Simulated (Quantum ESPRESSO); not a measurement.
## CeN: parallel and opposed starts

A self-consistent run ends on one state, which hangs on the start. Several orders of CeN are started in Quantum ESPRESSO and their energies compared.

Main program and level: Quantum ESPRESSO 7.5; PBE with U = 6 eV on Ce f (atomic projectors); plane waves with SSSP 1.3 efficiency PBE potentials, no spin-orbit coupling.

The database entry behind the starting cell differs from later determinations by our own check (0.1 to 0.3 % short, probably kX units), so it need not match the best structure at ambient conditions.

## Step 1: The starting structure

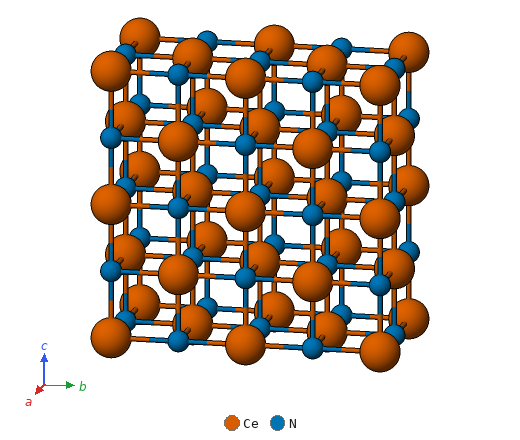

The starting structure, seen slightly off an axis (cerium orange, nitrogen blue). 1×2×2 cells are drawn. This picture shows the conventional cell, with its axes. Some periodic images of atoms are drawn too.

The cell comes from the Crystallography Open Database.

## Step 2: Start 1: ferro +

The signs are those of the starting moments on the seeded atoms, the atoms that are given a moment.

pw.in

```
&CONTROL
  calculation = 'scf'
  prefix = 'pwscf'
  outdir = './tmp'
  pseudo_dir = './pseudo'
  disk_io = 'nowf'
/
&SYSTEM
  ibrav = 0
  celldm(1) = 8
  nat = 2
  ntyp = 2
  ecutwfc = 60
  ecutrho = 480
  nbnd = 15
  occupations = 'smearing'
  smearing = 'fd'
  degauss = 0.00367493
  nspin = 2
  starting_magnetization(1) = 0.0833
  starting_magnetization(2) = 0
/
&ELECTRONS
  conv_thr = 4d-09
  electron_maxstep = 150
  mixing_beta = 0.3
/
ATOMIC_SPECIES
Ce    140.1160 Ce.paw.z_12.atompaw.wentzcovitch.v1.2.upf
N      14.0070 N.pbe-n-radius_5.UPF
CELL_PARAMETERS alat
   0.0000000000000    0.5918386006562    0.5918386006562
   0.5918386006562    0.0000000000000    0.5918386006562
   0.5918386006562    0.5918386006562    0.0000000000000
ATOMIC_POSITIONS crystal
Ce      0.0000000000    0.0000000000    0.0000000000
N       0.5000000000    0.5000000000    0.5000000000
K_POINTS automatic
8 8 8 0 0 0
HUBBARD {atomic}
U Ce-4f 6.0000
```

On the command line:

```bash
OMP_NUM_THREADS=1 mpirun -n 2 pw.x -nk 2 -in pw.in > pw.out
```

The log of the run:

```text
Program PWSCF v.7.5 starts

     file Ce.paw.z_12.atompaw.wentzcovitch.v1.2.upf: wavefunction(s)  6S 0P 5D 0D 4F 0F renormalized
     Message from routine setup:
     using ibrav=0 with symmetry is DISCOURAGED, use correct ibrav instead

     K-points division:     npool     =       2
     Subspace diagonalization in iterative solution of the eigenvalue problem:

     G-vector sticks info
     --------------------
     sticks:   dense  smooth     PW     G-vecs:    dense   smooth      PW
     Sum        1483     745    223                37509    13371    2229

     Using Slab Decomposition

     bravais-lattice index     =            0
     lattice parameter (alat)  =       8.0000  a.u.
     unit-cell volume          =     212.2804 (a.u.)^3
     number of atoms/cell      =            2
     number of atomic types    =            2
     number of electrons       =        17.00
     number of Kohn-Sham states=           15
     kinetic-energy cutoff     =      60.0000  Ry
     charge density cutoff     =     480.0000  Ry
     scf convergence threshold =      4.0E-09
     mixing beta               =       0.3000
     number of iterations used =            8  plain     mixing
     Exchange-correlation= PBE
                           (   1   4   3   4   0   0   0)
     Hubbard projectors: atomic
     Hubbard parameters of DFT+U (Dudarev formulation) in eV:
     U(Ce-4f) =  6.0000

     Internal variables: lda_plus_u =T, lda_plus_u_kind = 0

     Internal variables: orbital_resolved =F, hub_pot_fix =F, apply_U = F

     celldm(1)=   8.000000  celldm(2)=   0.000000  celldm(3)=   0.000000
     celldm(4)=   0.000000  celldm(5)=   0.000000  celldm(6)=   0.000000

     crystal axes: (cart. coord. in units of alat)
               a(1) = (   0.000000   0.591839   0.591839 )
               a(2) = (   0.591839   0.000000   0.591839 )
               a(3) = (   0.591839   0.591839   0.000000 )

     reciprocal axes: (cart. coord. in units 2 pi/alat)
               b(1) = ( -0.844825  0.844825  0.844825 )
               b(2) = (  0.844825 -0.844825  0.844825 )
               b(3) = (  0.844825  0.844825 -0.844825 )

     PseudoPot. # 1 for Ce read from file:
     Ce.paw.z_12.atompaw.wentzcovitch.v1.2.upf
     Pseudo is Projector augmented-wave + core cor, Zval = 12.0
     Generated using ATOMPAW code
     Shape of augmentation charge: BESSEL
     Using radial grid of 1102 points,  8 beta functions with:
                l(1) =   0
                l(2) =   0
                l(3) =   1
                l(4) =   1
                l(5) =   2
                l(6) =   2
                l(7) =   3
                l(8) =   3
     Q(r) pseudized with 0 coefficients

     PseudoPot. # 2 for N  read from file:
     N.pbe-n-radius_5.UPF
     Pseudo is Ultrasoft + core correction, Zval =  5.0
     Generated using "atomic" code by A. Dal Corso  v.5.1
     Using radial grid of 1085 points,  4 beta functions with:
                l(1) =   0
                l(2) =   0
                l(3) =   1
                l(4) =   1
     Q(r) pseudized with 0 coefficients

     atomic species   valence    mass     pseudopotential
     Ce               12.00   140.11600     Ce( 1.00)
     N                 5.00    14.00700     N ( 1.00)

     Starting magnetic structure
     atomic species   magnetization
     Ce              0.083
     N               0.000

     48 Sym. Ops., with inversion, found

   Cartesian axes

     site n.     atom                  positions (alat units)
         1        Ce     tau(   1) = (   0.0000000   0.0000000   0.0000000  )
         2        N      tau(   2) = (   0.5918386   0.5918386   0.5918386  )

     number of k points=    29  Fermi-Dirac smearing, width (Ry)=  0.0037
                       cart. coord. in units 2pi/alat
        k(    1) = (   0.0000000   0.0000000   0.0000000), wk =   0.0019531
        k(    2) = (   0.1056031   0.1056031  -0.1056031), wk =   0.0156250
        k(    3) = (   0.2112062   0.2112062  -0.2112062), wk =   0.0156250
        k(    4) = (   0.3168093   0.3168093  -0.3168093), wk =   0.0156250
        k(    5) = (  -0.4224125  -0.4224125   0.4224125), wk =   0.0078125
        [... 24 further k-points ...]

     Dense  grid:    37509 G-vectors     FFT dimensions: (  48,  48,  48)

     Smooth grid:    13371 G-vectors     FFT dimensions: (  36,  36,  36)

     Generating pointlists ...
     new r_m :   0.2441 (alat units)  1.9531 (a.u.) for type    1
     new r_m :   0.2441 (alat units)  1.9531 (a.u.) for type    2

     Initial potential from superposition of free atoms

     starting charge      16.9930, renormalised to      17.0000

     STARTING HUBBARD OCCUPATIONS:

     =================== HUBBARD OCCUPATIONS ===================
     ------------------------ ATOM    1 ------------------------
     Tr[ns(  1)] (up, down, total) =   1.00000  0.00000  1.00000
     Atomic magnetic moment for atom   1 =   1.00000
     [... lines left out ...]
     Number of occupied Hubbard levels =    1.0000

     Atomic wfc used for Hubbard projectors are NOT orthogonalized

     Starting wfcs are   36 randomized atomic wfcs
     Checking if some PAW data can be deallocated...

     Self-consistent Calculation

     iteration #  1     ecut=    60.00 Ry     beta= 0.30
     Davidson diagonalization with overlap
     ethr =  1.00E-02,  avg # of iterations =  1.7

     =================== HUBBARD OCCUPATIONS ===================
     ------------------------ ATOM    1 ------------------------
     Tr[ns(  1)] (up, down, total) =   0.16038  0.10584  0.26622
     Atomic magnetic moment for atom   1 =   0.05454
     [... lines left out ...]
     Number of occupied Hubbard levels =    0.2662

     total energy              =    -501.94994098 Ry
     estimated scf accuracy    <       1.37774601 Ry

     total magnetization       =     0.17 Bohr mag/cell
     absolute magnetization    =     0.22 Bohr mag/cell

     iteration #  2     ecut=    60.00 Ry     beta= 0.30
     Davidson diagonalization with overlap
     ethr =  8.10E-03,  avg # of iterations =  2.0

     total energy              =    -502.19744647 Ry
     estimated scf accuracy    <       0.03419284 Ry

     total magnetization       =     0.52 Bohr mag/cell
     absolute magnetization    =     0.52 Bohr mag/cell

     iteration #  3     ecut=    60.00 Ry     beta= 0.30
     Davidson diagonalization with overlap
     ethr =  2.01E-04,  avg # of iterations =  8.7

     total energy              =    -502.21629693 Ry
     estimated scf accuracy    <       0.09145428 Ry

     total magnetization       =     0.57 Bohr mag/cell
     absolute magnetization    =     0.62 Bohr mag/cell

     [... further iterations left out ...]

     iteration # 51     ecut=    60.00 Ry     beta= 0.30
     Davidson diagonalization with overlap
     ethr =  7.38E-10,  avg # of iterations =  4.7

     negative rho (up, down):  0.000E+00 1.160E-03

     total energy              =    -502.23992588 Ry
     estimated scf accuracy    <       0.00000003 Ry

     total magnetization       =     0.59 Bohr mag/cell
     absolute magnetization    =     0.71 Bohr mag/cell

     iteration # 52     ecut=    60.00 Ry     beta= 0.30
     Davidson diagonalization with overlap
     ethr =  1.53E-10,  avg # of iterations =  5.4

     negative rho (up, down):  0.000E+00 1.162E-03

     total energy              =    -502.23992593 Ry
     estimated scf accuracy    <       0.00000007 Ry

     total magnetization       =     0.59 Bohr mag/cell
     absolute magnetization    =     0.72 Bohr mag/cell

     iteration # 53     ecut=    60.00 Ry     beta= 0.30
     Davidson diagonalization with overlap
     ethr =  1.53E-10,  avg # of iterations =  1.6

     negative rho (up, down):  0.000E+00 1.162E-03

     total energy              =    -502.23992586 Ry
     estimated scf accuracy    <       0.00000003 Ry

     total magnetization       =     0.59 Bohr mag/cell
     absolute magnetization    =     0.72 Bohr mag/cell

     iteration # 54     ecut=    60.00 Ry     beta= 0.30
     Davidson diagonalization with overlap
     ethr =  1.53E-10,  avg # of iterations =  2.5

     negative rho (up, down):  0.000E+00 1.163E-03

     Magnetic moment per site  (integrated on atomic sphere of radius R)
     atom   1 (R=0.244)  charge=  7.7158  magn=  0.4723
     atom   2 (R=0.244)  charge=  5.4062  magn= -0.0575

     End of self-consistent calculation

     =================== HUBBARD OCCUPATIONS ===================
     ------------------------ ATOM    1 ------------------------
     Tr[ns(  1)] (up, down, total) =   0.70099  0.18207  0.88307
     Atomic magnetic moment for atom   1 =   0.51892
     [... lines left out ...]
     Number of occupied Hubbard levels =    0.8831

     [... lines left out ...]
     the Fermi energy is    15.8831 ev

!    total energy              =    -502.23992592 Ry
     estimated scf accuracy    <          2.1E-09 Ry
     smearing contrib. (-TS)   =      -0.00126172 Ry
     internal energy E=F+TS    =    -502.23866420 Ry

     The total energy is F=E-TS. E is the sum of the following terms:
     one-electron contribution =       7.17163602 Ry
     hartree contribution      =       9.93781485 Ry
     xc contribution           =     -19.20352291 Ry
     ewald contribution        =     -95.63519891 Ry
     Hubbard energy            =       0.16998502 Ry
     one-center paw contrib.   =    -404.67937827 Ry

     total magnetization       =     0.59 Bohr mag/cell
     absolute magnetization    =     0.72 Bohr mag/cell

     convergence has been achieved in  54 iterations

=------------------------------------------------------------------------------=
   JOB DONE.
=------------------------------------------------------------------------------=
```

Wall time 2.6 min (2 MPI ranks of Arm Neoverse V2, shared host); peak memory 0.53 GiB; 5.2 min of CPU time.

Spin moment in the atom's sphere by atom:

```tsv
atom	spin moment in the atom's sphere (μB)
Ce1	0.472
N2	-0.058
```

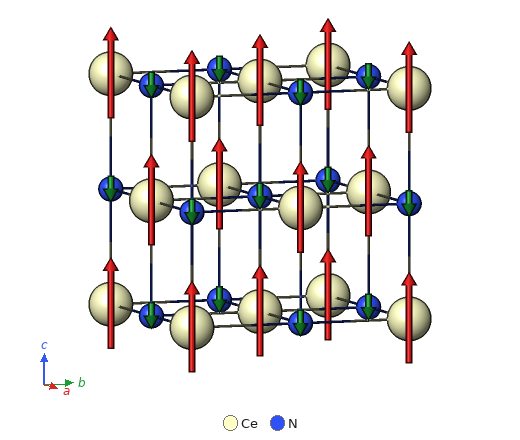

Spin moment in the atom's sphere as arrows, the longest 0.472 μB. Up and down stand for the sign. Arrows give size and sign along the axis of quantisation, drawn up and down the page. Each arrow also spans its atom, so small moments look longer than they are. The two directions have two colours. Some periodic images of atoms are drawn too.

Numbers from this step:

```yaml
smearing_term_ts: 0.01717 eV
magnetization: 0.594 μB
absolute_magnetization: 0.716 μB
final_state: ferromagnetic
```

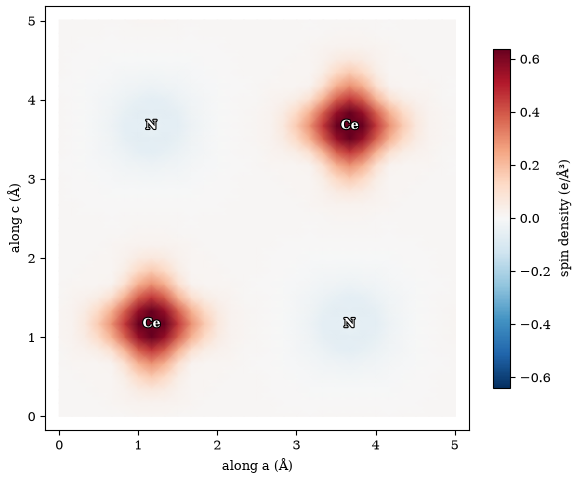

Spin density in the ac plane of the conventional cell at fractional y = 0.000, with atoms of Ce and N within 0.2 Å of it. The map starts off the cell's origin, so that atoms lie inside it.

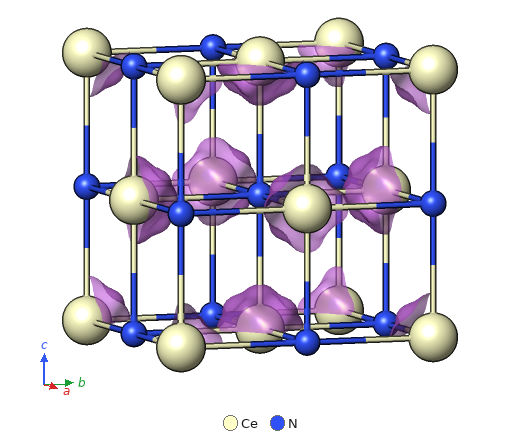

Surface of spin density = 0.067 e/Å³, which holds about 50 % of the integral of its size.

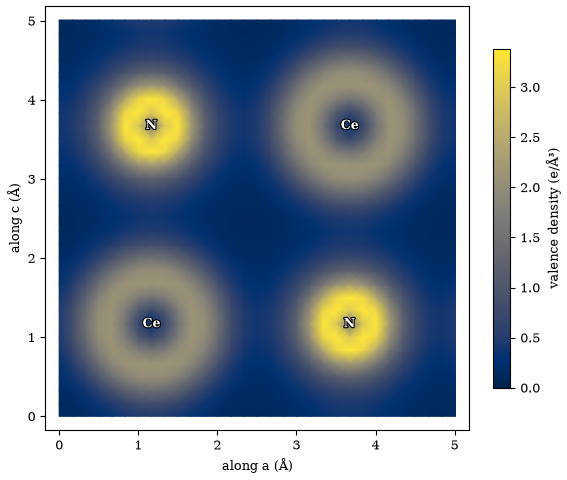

Valence density in the ac plane of the conventional cell at fractional y = 0.000, with atoms of Ce and N within 0.2 Å of it. It is the smooth field of the valence electrons, not physical close to the nuclei. The map starts off the cell's origin, so that atoms lie inside it.

(Part 1 of 2 ends here.)

[Logs and program files are shortened in this print: banners, set-up blocks, solver, clock and traceback lines can be left out without a mark of their own.]

[Logs are printed without paths, hosts, clocks, repeated set-up lines and the standing remarks that a program may print on its own settings, such as how far it seeks lower states.]

[Hosts, paths, dates, database ids (printed as entryN), source tags and the programs' standing remarks are cut or masked in the printed files.]

[Where a cell is said to come from a database of computed structures, the database is the Materials Project.]
